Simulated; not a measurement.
# 7Li NMR of paramagnetic LiFeP2O7

Wanted: contact shifts and dipolar anisotropies of 7Li, 31P and 17O in paramagnetic LiFeP2O7 at 320 K.

Method: DFT, PBEsol+U, plane-wave PAW, default files (PAW set soft_2), collinear spin, scalar-relativistic.

### 1. The structure

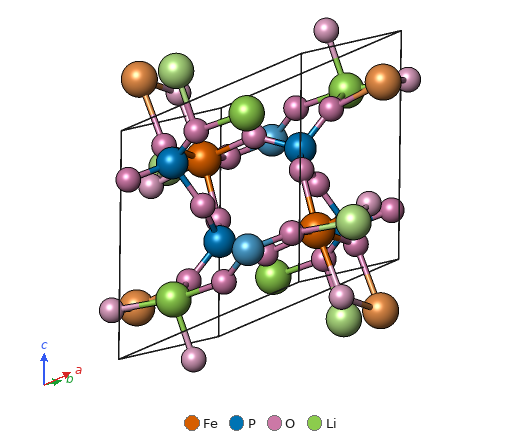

The cell as given, slightly off an axis (iron orange, phosphorus blue, oxygen pink, lithium green). Some periodic images of atoms are drawn too.

The cell is a computed entry of the Materials Project; it need not be the form that is stable at ambient conditions. The atoms were relaxed beforehand at this level of theory at fixed cell, with all moments parallel.

### 2. Saturated spin state

The hyperfine field is read from the state with all Fe moments parallel, which stands for the saturated paramagnet. A Hubbard U holds the open shell closer to the ion than the plain functional does, which changes how much spin reaches the ligands.

The input, input.yaml:

```yaml
crystal:
  lattice:
    - [6.36399, 0.0, 0.0]
    - [0.902237, 6.361552, 0.0]
    - [2.69344, 0.277591, 6.407176]
  atoms:
    - { symbol: Fe, position: [0.9009938025, 0.3533614279, 0.2234844767], spin: 5.0 }
    - { symbol: Fe, position: [0.0990061975, 0.6466385721, 0.7765155233], spin: 5.0 }
    - { symbol: P, position: [0.7887675693, 0.8662635104, 0.2261537258] }
    - { symbol: P, position: [0.2112324307, 0.1337364896, 0.7738462742] }
    - { symbol: P, position: [0.6587939517, 0.613804825, 0.6384256328] }
    - { symbol: P, position: [0.3412060483, 0.386195175, 0.3615743672] }
    - { symbol: O, position: [0.0602825646, 0.9669815398, 0.7685834862] }
    - { symbol: O, position: [0.7852584452, 0.6911284254, 0.7611220198] }
    - { symbol: O, position: [0.9458219255, 0.6665644092, 0.1169127899] }
    - { symbol: O, position: [0.4077139217, 0.6006278636, 0.7777742075] }
    - { symbol: O, position: [0.5922860783, 0.3993721364, 0.2222257925] }
    - { symbol: O, position: [0.7793846014, 0.4124132818, 0.5240957836] }
    - { symbol: O, position: [0.6533909657, 0.7968161244, 0.4648901813] }
    - { symbol: O, position: [0.0541780745, 0.3334355908, 0.8830872101] }
    - { symbol: O, position: [0.2147415548, 0.3088715746, 0.2388779802] }
    - { symbol: O, position: [0.3466090343, 0.2031838756, 0.5351098187] }
    - { symbol: O, position: [0.9397174354, 0.0330184602, 0.2314165138] }
    - { symbol: O, position: [0.3888808343, 0.0525939798, 0.8624989802] }
    - { symbol: O, position: [0.6111191657, 0.9474060202, 0.1375010198] }
    - { symbol: O, position: [0.2206153986, 0.5875867182, 0.4759042164] }
    - { symbol: Li, position: [0.2977172785, 1.0069646326, 0.160367808] }
    - { symbol: Li, position: [0.7022827215, -0.0069646326, 0.839632192] }
magnetization:
  spin_polarized: true
kpoints:
  mp_grid: { grid: [4, 3, 3] }
scf:
  lower_state_search: "off"
  occupations: { method: fermi_dirac, width: 0.02 }
hamiltonian:
  xc: pbesol
  hubbard: [{ species: Fe, l: d, u_eff: 4 }]
output:
  efg:
    contact_densities: true
    quadrupole_moments_barn: { O: -0.02558, Li: -0.0401 }
  forces: false
  write_density: true
  write_potential: true
  elf: true
  volumetric_format: npy
```

Started as:

```
dft run input.yaml --threads 8 --pin off --max-ram 16384MiB --backend cpu --events-out ev --progress --plain --runs-dir out
```

Numbers of over 12 decimals in the logs are rounded to 6 here.

Output:

```text
[a pick of lines, long numbers rounded; other set-up, energy and force rows are left out]
Functional definition: PBEsol
Crystal: 22 atoms, lattice volume = 259.394 Å³
Basis set: ecut = 420 eV, 5081 PW (Γ)
Symmetry: 2 space group operations
Magnetic group: BNS 2.4 (UNI 4), of the structure as read, at distance tolerance 6.4e-5 Å
k-points: 19 of 36
Functional: x = pbesol(κ = 0.804, μ = 0.123457), c = pbesol(β = 0.046)
SCF iter   1: F=—  HF=-20139.913115 eV  |F-HF|=—  |Δ(HF+E_count)|=         —  Δρ=2.74e-1 (↑5.63e-2 ↓2.74e-1)  dr2=3.14e2  dr2_m=3.71e1  M=3.911 μB ∫|m|=4.178 μB  β_m=0.30  ethr=3.10e-3  ⟨swp⟩=7.0  Hψ=17125  notcnv=0  defer=82
preconditioner: auto → Kerker (q_TF=auto, 2.468 Å⁻¹)  [metal: Δε(μ)=0.006 eV  Ē_g=15.910 eV  σ=0.020 eV  W_gap=0.08  n_scr=66 (ndim 8)  ℏωp=25.5 eV  f_vac=0.070  D(μ)=23.88/eV (n_scr^D=302)]
SCF iter   2: F=—  HF=-20131.066709 eV  |F-HF|=—  |Δ(HF+E_count)|=    8.85e0  Δρ=9.21e-2 (↑5.74e-2 ↓9.21e-2)  dr2=3.77e1  dr2_m=2.32e0  M=10.000 μB ∫|m|=10.004 μB  β_m=1.00  ethr=3.10e-3  ⟨swp⟩=4.5  Hψ=8790  notcnv=0  defer=676
preconditioner: auto → Resta (q_TF=auto, 2.468 Å⁻¹)  ε∞=3.5  [insulator: Δε(μ)=2.613 eV  Ē_g=16.080 eV  σ=0.020 eV  W_gap=1.00  n_scr=66 (ndim 8)  ℏωp=25.5 eV  f_vac=0.068  D(μ)=0.00/eV (n_scr^D=0)  ε∞_Penn≈3.5]
SCF iter   3: F=—  HF=-20123.219062 eV  |F-HF|=—  |Δ(HF+E_count)|=    7.85e0  Δρ=4.11e-2 (↑3.68e-2 ↓4.11e-2)  dr2=1.20e1  dr2_m=3.87e-2  M=10.000 μB ∫|m|=10.010 μB  β_m=1.00  ethr=3.10e-3  ⟨swp⟩=3.6  Hψ=7745  notcnv=0  defer=717
SCF iter   4: F=—  HF=-20121.867910 eV  |F-HF|=—  |Δ(HF+E_count)|=    1.35e0  Δρ=1.90e-2 (↑1.31e-2 ↓1.90e-2)  dr2=1.18e0  dr2_m=1.38e-1  M=10.000 μB ∫|m|=10.007 μB  β_m=0.30  ethr=3.10e-3  ⟨swp⟩=3.6  Hψ=7620  notcnv=0  defer=725
SCF iter   5: F=—  HF=-20122.458076 eV  |F-HF|=—  |Δ(HF+E_count)|=   5.90e-1  Δρ=1.38e-2 (↑1.07e-2 ↓1.38e-2)  dr2=1.39e0  dr2_m=1.40e-2  M=10.000 μB ∫|m|=10.017 μB  β_m=1.00  ethr=8.29e-4  ⟨swp⟩=3.6  Hψ=6983  notcnv=0  defer=721
SCF iter   6: F=—  HF=-20122.443901 eV  |F-HF|=—  |Δ(HF+E_count)|=   1.42e-2  Δρ=7.00e-3 (↑7.00e-3 ↓6.18e-3)  dr2=4.77e-1  dr2_m=2.00e-3  M=10.000 μB ∫|m|=10.017 μB  β_m=0.30  ethr=8.29e-4  ⟨swp⟩=2.4  Hψ=5290  notcnv=0  defer=720
SCF iter   7: F=—  HF=-20122.491628 eV  |F-HF|=—  |Δ(HF+E_count)|=   4.77e-2  Δρ=3.20e-3 (↑3.20e-3 ↓1.53e-3)  dr2=3.62e-2  dr2_m=8.58e-3  M=10.000 μB ∫|m|=10.016 μB  β_m=0.30  ethr=3.36e-4  ⟨swp⟩=3.2  Hψ=5373  notcnv=0  defer=720
SCF iter   8: F=—  HF=-20122.552203 eV  |F-HF|=—  |Δ(HF+E_count)|=   6.06e-2  Δρ=2.37e-3 (↑2.37e-3 ↓1.27e-3)  dr2=1.16e-2  dr2_m=6.16e-3  M=10.000 μB ∫|m|=10.018 μB  β_m=0.30  ethr=2.55e-5  ⟨swp⟩=3.3  Hψ=5548  notcnv=0  defer=719
SCF iter   9: F=—  HF=-20122.588393 eV  |F-HF|=—  |Δ(HF+E_count)|=   3.62e-2  Δρ=2.70e-3 (↑1.15e-3 ↓2.70e-3)  dr2=1.06e-2  dr2_m=8.12e-3  M=10.000 μB ∫|m|=10.018 μB  β_m=0.30  ethr=8.14e-6  ⟨swp⟩=3.1  Hψ=5645  notcnv=0  defer=719
SCF iter  10: F=—  HF=-20122.603419 eV  |F-HF|=—  |Δ(HF+E_count)|=   1.50e-2  Δρ=1.53e-3 (↑8.54e-4 ↓1.53e-3)  dr2=2.49e-3  dr2_m=3.20e-3  M=10.000 μB ∫|m|=10.020 μB  β_m=1.00  ethr=7.45e-6  ⟨swp⟩=2.3  Hψ=3330  notcnv=0  defer=719
SCF iter  11: F=—  HF=-20122.613612 eV  |F-HF|=—  |Δ(HF+E_count)|=   1.02e-2  Δρ=2.93e-4 (↑2.93e-4 ↓2.44e-4)  dr2=1.53e-4  dr2_m=1.45e-4  M=10.000 μB ∫|m|=10.023 μB  β_m=1.00  ethr=1.76e-6  ⟨swp⟩=2.3  Hψ=6031  notcnv=0  defer=719
SCF iter  12: F=—  HF=-20122.616546 eV  |F-HF|=—  |Δ(HF+E_count)|=   2.93e-3  Δρ=2.59e-4 (↑6.41e-5 ↓2.59e-4)  dr2=1.76e-4  dr2_m=4.07e-5  M=10.000 μB ∫|m|=10.024 μB  β_m=1.00  ethr=1.07e-7  ⟨swp⟩=2.0  Hψ=6386  notcnv=0  defer=719
SCF iter  13: F=—  HF=-20122.618307 eV  |F-HF|=—  |Δ(HF+E_count)|=   1.76e-3  Δρ=9.30e-5 (↑3.90e-5 ↓9.30e-5)  dr2=1.30e-5  dr2_m=4.85e-6  M=10.000 μB ∫|m|=10.024 μB  β_m=0.30  ethr=1.07e-7  ⟨swp⟩=2.1  Hψ=5349  notcnv=0  defer=719
SCF iter  14: F=—  HF=-20122.619256 eV  |F-HF|=—  |Δ(HF+E_count)|=   9.49e-4  Δρ=1.30e-4 (↑5.90e-5 ↓1.30e-4)  dr2=9.15e-5  dr2_m=7.16e-6  M=10.000 μB ∫|m|=10.024 μB  β_m=0.30  ethr=9.12e-9  ⟨swp⟩=2.8  Hψ=6367  notcnv=0  defer=719
SCF iter  15: F=—  HF=-20122.619824 eV  |F-HF|=—  |Δ(HF+E_count)|=   5.69e-4  Δρ=7.70e-5 (↑3.39e-5 ↓7.70e-5)  dr2=1.13e-5  dr2_m=6.03e-6  M=10.000 μB ∫|m|=10.024 μB  β_m=0.65  ethr=9.12e-9  ⟨swp⟩=2.0  Hψ=5740  notcnv=0  defer=719
SCF iter  16: F=—  HF=-20122.620536 eV  |F-HF|=—  |Δ(HF+E_count)|=   7.12e-4  Δρ=2.16e-4 (↑9.76e-5 ↓2.16e-4)  dr2=2.19e-4  dr2_m=1.18e-5  M=10.000 μB ∫|m|=10.024 μB  β_m=0.52  ethr=7.93e-9  ⟨swp⟩=2.8  Hψ=7359  notcnv=0  defer=719
SCF iter  17: F=—  HF=-20122.620503 eV  |F-HF|=—  |Δ(HF+E_count)|=   3.34e-5  Δρ=4.86e-5 (↑1.69e-5 ↓4.86e-5)  dr2=2.31e-6  dr2_m=1.62e-6  M=10.000 μB ∫|m|=10.024 μB  β_m=0.76  ethr=7.93e-9  ⟨swp⟩=2.9  Hψ=6260  notcnv=0  defer=719
SCF iter  18: F=—  HF=-20122.620507 eV  |F-HF|=—  |Δ(HF+E_count)|=   4.37e-6  Δρ=1.72e-5 (↑7.68e-6 ↓1.72e-5)  dr2=1.00e-6  dr2_m=1.28e-7  M=10.000 μB ∫|m|=10.024 μB  β_m=0.79  ethr=1.63e-9  ⟨swp⟩=2.1  Hψ=5717  notcnv=0  defer=719
SCF iter  19: F=—  HF=-20122.620507 eV  |F-HF|=—  |Δ(HF+E_count)|=   1.10e-7  Δρ=8.44e-6 (↑7.32e-6 ↓8.44e-6)  dr2=4.55e-7  dr2_m=9.50e-9  M=10.000 μB ∫|m|=10.024 μB  β_m=0.64  ethr=7.05e-10  ⟨swp⟩=2.6  Hψ=5371  notcnv=0  defer=719
[...]
atom   4  P  V_zz =    +5.099102   η = 0.6415   by run symmetry: allowed
            electrostatic potential = -1488.191005 V   contact ρ = 15949.792537 e/Å³   contact ρ_s (e/Å³): all electrons +0.182088, valence +0.179649
  atom   5  P  V_zz =    +5.616457   η = 0.0707   by run symmetry: allowed
            electrostatic potential = -1488.195065 V   contact ρ = 15949.474209 e/Å³   contact ρ_s (e/Å³): all electrons +0.460247, valence +0.452619
  atom   6  P  V_zz =    +5.616457   η = 0.0707   by run symmetry: allowed
            electrostatic potential = -1488.195065 V   contact ρ = 15949.474209 e/Å³   contact ρ_s (e/Å³): all electrons +0.460247, valence +0.452619
  atom   7  O  V_zz =    +9.562867   η = 0.2931   by run symmetry: allowed   C_q = -5.9148 MHz
            electrostatic potential = -619.384936 V   contact ρ = 2142.459345 e/Å³   contact ρ_s (e/Å³): all electrons +0.671111, valence +0.810913
  atom   8  O  V_zz =    +9.971552   η = 0.2556   by run symmetry: allowed   C_q = -6.1676 MHz
            electrostatic potential = -619.585048 V   contact ρ = 2142.176042 e/Å³   contact ρ_s (e/Å³): all electrons +0.719318, valence +0.859902
  atom   9  O  V_zz =    +9.102462   η = 0.7964   by run symmetry: allowed   C_q = -5.6301 MHz
            electrostatic potential = -619.084190 V   contact ρ = 2142.660634 e/Å³   contact ρ_s (e/Å³): all electrons +1.053204, valence +1.241868
  atom  10  O  V_zz =   +10.108953   η = 0.1627   by run symmetry: allowed   C_q = -6.2526 MHz
            electrostatic potential = -619.678579 V   contact ρ = 2142.508359 e/Å³   contact ρ_s (e/Å³): all electrons +0.846719, valence +1.035338
  atom  11  O  V_zz =   +10.108953   η = 0.1627   by run symmetry: allowed   C_q = -6.2526 MHz
            electrostatic potential = -619.678579 V   contact ρ = 2142.508359 e/Å³   contact ρ_s (e/Å³): all electrons +0.846719, valence +1.035338
  atom  12  O  V_zz =    +9.388756   η = 0.4841   by run symmetry: allowed   C_q = -5.8071 MHz
            electrostatic potential = -619.601514 V   contact ρ = 2142.952801 e/Å³   contact ρ_s (e/Å³): all electrons +0.787613, valence +0.961362
  atom  13  O  V_zz =   +13.855703   η = 0.2957   by run symmetry: allowed   C_q = -8.5701 MHz
            electrostatic potential = -618.466705 V   contact ρ = 2140.960651 e/Å³   contact ρ_s (e/Å³): all electrons +0.039662, valence +0.061743
  atom  14  O  V_zz =    +9.102462   η = 0.7964   by run symmetry: allowed   C_q = -5.6301 MHz
            electrostatic potential = -619.084190 V   contact ρ = 2142.660634 e/Å³   contact ρ_s (e/Å³): all electrons +1.053204, valence +1.241868
  atom  15  O  V_zz =    +9.971552   η = 0.2556   by run symmetry: allowed   C_q = -6.1676 MHz
            electrostatic potential = -619.585048 V   contact ρ = 2142.176042 e/Å³   contact ρ_s (e/Å³): all electrons +0.719318, valence +0.859902
  atom  16  O  V_zz =   +13.855703   η = 0.2957   by run symmetry: allowed   C_q = -8.5701 MHz
            electrostatic potential = -618.466705 V   contact ρ = 2140.960651 e/Å³   contact ρ_s (e/Å³): all electrons +0.039662, valence +0.061743
  atom  17  O  V_zz =    +9.562867   η = 0.2931   by run symmetry: allowed   C_q = -5.9148 MHz
            electrostatic potential = -619.384936 V   contact ρ = 2142.459345 e/Å³   contact ρ_s (e/Å³): all electrons +0.671111, valence +0.810913
  atom  18  O  V_zz =    +8.510559   η = 0.2352   by run symmetry: allowed   C_q = -5.2640 MHz
            electrostatic potential = -620.235397 V   contact ρ = 2142.481749 e/Å³   contact ρ_s (e/Å³): all electrons +0.008929, valence +0.024334
  atom  19  O  V_zz =    +8.510559   η = 0.2352   by run symmetry: allowed   C_q = -5.2640 MHz
            electrostatic potential = -620.235397 V   contact ρ = 2142.481749 e/Å³   contact ρ_s (e/Å³): all electrons +0.008929, valence +0.024334
  atom  20  O  V_zz =    +9.388756   η = 0.4841   by run symmetry: allowed   C_q = -5.8071 MHz
            electrostatic potential = -619.601514 V   contact ρ = 2142.952801 e/Å³   contact ρ_s (e/Å³): all electrons +0.787613, valence +0.961362
  atom  21  Li V_zz =    -0.107786   η = 0.9558   by run symmetry: allowed   C_q = +0.1045 MHz
            electrostatic potential = -168.174017 V   contact ρ = 92.951938 e/Å³   contact ρ_s (e/Å³): all electrons +0.005116, valence +0.005046
  atom  22  Li V_zz =    -0.107786   η = 0.9558   by run symmetry: allowed   C_q = +0.1045 MHz
            electrostatic potential = -168.174017 V   contact ρ = 92.951938 e/Å³   contact ρ_s (e/Å³): all electrons +0.005116, valence +0.005046
--- Band table (eV; the first three rows and the last of 38) ---
  k-point 0 ↑: bands = ["-87.0179", "-87.0177", "-53.1726", "-53.1693", "-53.0784", "-53.0782", "-53.0283", "-53.0281", "-37.9364", "-37.9187", "-17.2064", "-16.9443", "-15.8539", "-15.8027", "-14.7090", "-14.4214", "-14.0129", "-14.0021", "-13.9306", "-13.8313", "-13.7610", "-13.7590", "-13.5515", "-13.5213", "-6.1030", "-6.0768", "-4.4799", "-4.3213", "-3.9014", "-3.7287", "-3.5800", "-2.9860", "-2.9718", "-2.7163" [...]
  k-point 1 ↑: bands = ["-87.0179", "-87.0177", "-53.1726", "-53.1693", "-53.0784", "-53.0782", "-53.0283", "-53.0281", "-37.9364", "-37.9187", "-17.1583", "-16.9709", "-15.9543", "-15.7885", "-14.5931", "-14.4589", "-14.0463", "-13.9797", "-13.9288", "-13.8228", "-13.7847", "-13.7350", "-13.5634", "-13.5080", "-6.2015", "-6.0735", "-4.5125", "-4.2881", "-3.7881", "-3.7176", "-3.4815", "-3.1038", "-2.9203", "-2.7874" [...]
  k-point 2 ↑: bands = ["-87.0179", "-87.0177", "-53.1726", "-53.1693", "-53.0784", "-53.0782", "-53.0283", "-53.0281", "-37.9364", "-37.9187", "-17.1382", "-17.0065", "-15.8322", "-15.7978", "-14.6491", "-14.4987", "-14.0920", "-14.0093", "-13.9027", "-13.8384", "-13.7666", "-13.7526", "-13.5420", "-13.5205", "-6.0705", "-6.0587", "-4.3856", "-4.2908", "-3.7903", "-3.4352", "-3.3883", "-3.0447", "-2.9326", "-2.7752" [...]
  k-point 18 ↓: bands = ["-81.9898", "-81.9896", "-48.2257", "-48.2209", "-48.1758", "-48.1754", "-48.1248", "-48.1245", "-37.9354", "-37.9177", "-17.0219", "-16.9383", "-15.7249", "-15.6485", "-14.4126", "-14.3866", "-14.0434", "-13.8314", "-13.6902", "-13.6491", "-13.5503", "-13.4910", "-13.4568", "-13.4081", "-5.9124", "-5.8707", "-3.5490", "-2.8976", "-2.4801", "-2.4390", "-2.1318", "-1.6114", "-1.5179", "-1.2756 [...]
Occupation matrices written to <dir>
[key lines of the parts left out:]
SCF converged after 20 iterations
Magnetization: 10.0000 μB (76.0000 up, 66.0000 down)
Free energy (F): -20122.620507 eV
Fermi energy:    4.994985 eV
```

Wall time 27 s (8 threads of Arm Neoverse V1, shared host); peak memory 1.9 GiB; 3.2 min of CPU time.

The cell holds 10.00 μB on 2 Fe, so S = 2.50. The contact field is B = (2μ₀/3) μB ρ_s, 7.769 T for 1 e/Å³, and A_iso = γB/(2πS) sums over all ions. The valence part leaves out the polarisation of the shells that the files keep in the core (H has none; for Li and Na most or all inner electrons count as valence):

```
site  atom  atoms in cell                                         links to Fe  field (T)  valence part (T)  A_iso (MHz)
  Li    21              2                 1 Fe through links of 94 to 98° (2)     0.0397            0.0392        0.263
P(1)     3              2  3 Fe through links of 122 to 126° (2) and 134° (1)       1.41              1.40         9.76
P(2)     5              2  3 Fe through links of 131 to 139° (2) and 143° (1)       3.58              3.52         24.7
O(1)     7              2                            bonded to 1 Fe at 2.04 Å       5.21              6.30        -12.0
O(2)     8              2                            bonded to 1 Fe at 2.02 Å       5.59              6.68        -12.9
O(3)     9              2                    bonded to 2 Fe at 2.10 to 2.19 Å       8.18              9.65        -18.9
O(4)    10              2                            bonded to 1 Fe at 1.95 Å       6.58              8.04        -15.2
O(5)    12              2                            bonded to 1 Fe at 1.98 Å       6.12              7.47        -14.1
O(6)    13              2                                  no Fe within 3.2 Å      0.308             0.480       -0.712
O(7)    18              2                                  no Fe within 3.2 Å     0.0694             0.189       -0.160
```

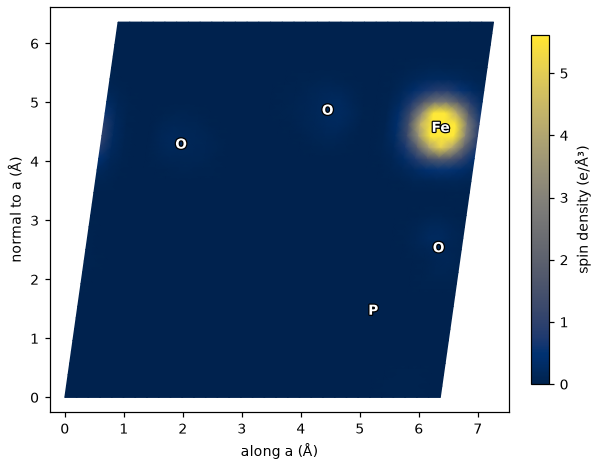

Spin density in the ab plane at fractional z = 0.222, with atoms of Fe and P and O within 0.2 Å of it. The map starts off the cell's origin, so that atoms lie inside it.

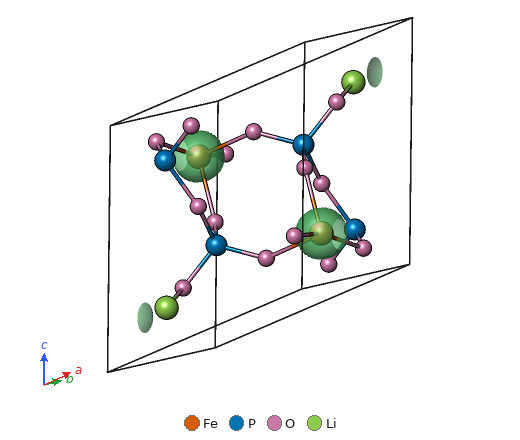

Surface of spin density = 0.55 e/Å³, which holds about 70 % of the integral of its size.

(Continued in part 2 of 2.)

[Logs are printed without paths, hosts, clocks, repeated set-up lines and the standing remarks that a program may print on its own settings, such as how far it seeks lower states.]

[Hosts, paths, dates, database ids (printed as entryN), source tags and the programs' standing remarks are cut or masked in the printed files.]
